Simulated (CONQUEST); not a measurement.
Single-point calculation of C

C (8 atoms in the cell), computed with Kohn-Sham DFT of a periodic cell, PBE, PseudoDojo NC PBE, no spin polarisation (CONQUEST 1.3).

The structure derives from an entry of the Crystallography Open Database. It belongs to a series of runs on one base structure; here: atoms moved at random by about 0.05 A.

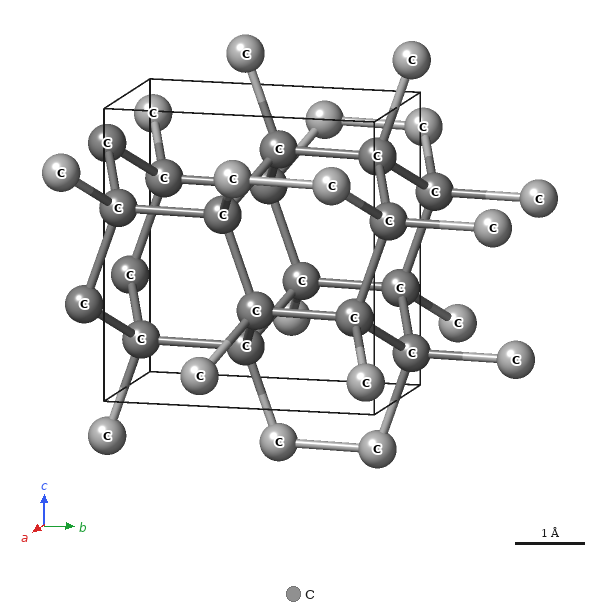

*The structure as given in the input (ball-and-stick view of the cell of the calculation, seen slightly off an axis; neighbours outside the cell are drawn fainter).*

**Input**
```
IO.Title C
IO.Coordinates coords.dat
IO.FractionalAtomicCoords T
IO.Iprint 2
IO.Iprint_init 1
General.NumberOfSpecies 1
General.PseudopotentialType hamann
AtomMove.TypeOfRun static
AtomMove.FullStress T
Grid.GridCutoff 120
DM.SolutionMethod diagon
Diag.MPMesh T
Diag.GammaCentred T
Diag.MPMeshX 5
Diag.MPMeshY 3
Diag.MPMeshZ 3
Diag.kT 0.00183747
minE.SCTolerance 1e-6
SC.MaxIters 100
IO.AtomChargeOutput T
%block ChemicalSpeciesLabel
1 12.010 C
%endblock
```

Command:
```bash
Conquest
```

**What the program printed**
```
Simulation cell dimensions:     4.7661 a0 x     7.7830 a0 x     8.2551 a0

      Atomic coordinates (a0)
         Atom         X         Y         Z  Species
            1    0.0128    7.2154    2.7117        1
            2    2.3958    7.2154    6.8392        1
            3    2.3395    3.4005    1.2901        1
            4    4.7226    3.4005    5.4177        1
            5    2.3658    4.3650    6.8942        1
            6    4.7488    4.3650    2.7667        1
            7    2.3693    0.4113    1.3440        1
            8    4.7523    0.4113    5.4716        1

         Monkhorst-Pack mesh:   5 x   3 x   3 gamma-centred
        This calculation includes non-local pseudopotentials,
         with a maximum core radius of      6.24713685

    Job title: C
    Job to be run: static calculation

    Ground state search:
      Support functions represented with PAO basis
      1:1 PAO to SF mapping
      Non-spin-polarised electrons
      Solving for the K matrix using diagonalisation
      Using Fermi-Dirac smearing

    Integration grid size:     24 x   40 x   48

    Integration grid spacing:  0.199 a0 x 0.195 a0 x 0.172 a0

    Number of species:  1
    --------------------------------------------------------
    |   #  mass (au)  Charge (e)  SF Rad (a0)  NSF  Label  |
    --------------------------------------------------------
    |   1     12.010       4.000        6.553    8  C      |
    --------------------------------------------------------
          SCF tolerance:                 0.00000100
          SCF iterations:               100

    The functional used will be GGA PBE96

           radial cut-off to be used is taken to be max PAO cut-off radius for this species:    6.247137

           greatest ang. mom. for making density from PAOs:  1
    Minimum blocs/proc is      720. Maximum blocs/proc is      720
    set_atom_dens: In set_atomic_density, electrons :      32.000000000000
 matrix_size & matrix_size_padH =           64          64

    Screened ion int: energy:     -29.879195421407 Ha

    new_SC_potl: Starting.  Tolerance:  0.10000E-05

    PulayMixSC: Starting Pulay mixing, A_up =  0.500 A_dn =  0.500
    PulayMixSC: Spin non-polarised calculation.
          Harris-Foulkes Energy            :       -48.100110158772310 Ha
          (TS=0 as O(N) or entropic contribution is negligible)
          DFT Total Energy                 :       -48.011165711312174 Ha
          Total number of electrons        :        32.000000000000398
    PulayMixSC: Pulay iteration     1 residual:              0.67418E-02
          Harris-Foulkes Energy            :       -48.036384859941528 Ha
          (TS=0 as O(N) or entropic contribution is negligible)
          DFT Total Energy                 :       -48.025143746153645 Ha
          Total number of electrons        :        31.999995864041086
    PulayMixSC: Pulay iteration     2 residual:              0.27637E-02
          Harris-Foulkes Energy            :       -48.027249252965390 Ha
          (TS=0 as O(N) or entropic contribution is negligible)
          DFT Total Energy                 :       -48.027139713772328 Ha
          Total number of electrons        :        31.999990320160279
    PulayMixSC: Pulay iteration     3 residual:              0.32473E-03
          Harris-Foulkes Energy            :       -48.027230126024463 Ha
          (TS=0 as O(N) or entropic contribution is negligible)
          DFT Total Energy                 :       -48.027208878532122 Ha
          Total number of electrons        :        31.999988890610613
    PulayMixSC: Pulay iteration     4 residual:              0.14188E-03
          Harris-Foulkes Energy            :       -48.027223200896024 Ha
          (TS=0 as O(N) or entropic contribution is negligible)
          DFT Total Energy                 :       -48.027222992069611 Ha
          Total number of electrons        :        31.999987722473684
    PulayMixSC: Pulay iteration     5 residual:              0.10384E-04
          Harris-Foulkes Energy            :       -48.027223032127310 Ha
          (TS=0 as O(N) or entropic contribution is negligible)
          DFT Total Energy                 :       -48.027223028799838 Ha
          Total number of electrons        :        31.999987689043429
    PulayMixSC: Pulay iteration     6 residual:              0.13233E-05
          Harris-Foulkes Energy            :       -48.027223029645697 Ha
          (TS=0 as O(N) or entropic contribution is negligible)
          DFT Total Energy                 :       -48.027223029535463 Ha
          Total number of electrons        :        31.999987691319028
    PulayMixSC: Pulay iteration     7 residual:              0.19581E-06
    PulayMixSC: Reached SCF tolerance of  0.19581E-06 after      7 iterations
      | Number of electrons      =        31.999988
      |* band energy as 2Tr[K.H] =       -18.619502824554097 Ha
      |  screened ion-ion energy =       -29.879195421406916 Ha
      |  Ha correction           =        -1.244667212230120 Ha
      |  XC correction           =         1.716137470764122 Ha
      |* Harris-Foulkes energy   =       -48.027223029645697 Ha
      |* DFT total energy        =       -48.027223029535463 Ha
      |  estimated accuracy      =        -0.000000000110234 Ha

    force: Forces on atoms (Ha/a0)
    force:  Atom   X              Y              Z
    force:     1  -0.0109215737   0.0224455884   0.0061725286
    force:     2  -0.0109215737   0.0224455884   0.0061725286
    force:     3   0.0095053604  -0.0274640982   0.0398115700
    force:     4   0.0095053604  -0.0274640982   0.0398115700
    force:     5  -0.0056959692  -0.0151797249  -0.0397918964
    force:     6  -0.0056959692  -0.0151797249  -0.0397918964
    force:     7   0.0071491531   0.0203338195  -0.0063589798
    force:     8   0.0071491531   0.0203338195  -0.0063589798

    force: Maximum force :        0.03981157(Ha/a0) on atom         3 in z direction
    force: Force Residual:        0.03688512 Ha/a0
    force: Total stress:         -4.67767976    -0.30977063     0.65752399 GPa
                            -0.30977063   -35.37164634     1.99159252
                             0.65752399     1.99159252    -8.25277227
    force: Average pressure:     16.10069946 GPa

    force: Finished force
    get_E_and_F: Change in energy during last step of electronic optimisation:  0.24816E-08

    BIBLIOGRAPHY: Please consider citing the following references in the conquest.bib file

    CONQUEST:         Bowler2002pt, Miyazaki2004, Nakata2020
    Basis:            Bowler2019
    DM:               Bowler:2006xr
    Pseudopotentials: Hamann2013, Bowler2019
    XC functional:    Perdew1996
```

**Results in brief**

- outcome: converged
- space group (tolerance 0.01 Å): P1 (1)
- electrons treated: 32
- free energy: −1306.8873 eV
- Fermi energy: −2.593 eV
- gap on the k-point mesh: 4.47 eV
- pressure: 16.10 GPa
- largest force (length of the vector): 2.535 eV/Å
- hardware: 1 thread of Intel Xeon (Sapphire Rapids), 16 GiB of memory available, shared host
- wall time: 28 s
- peak memory: 0.49 GiB

**Remarks**

Settings chosen away from the usual ones: atoms moved at random by about 0.05 A. The settings depart from the standard set-up of this series, which can bear on the numbers. Points of doubt noted for this run: small atomic basis.
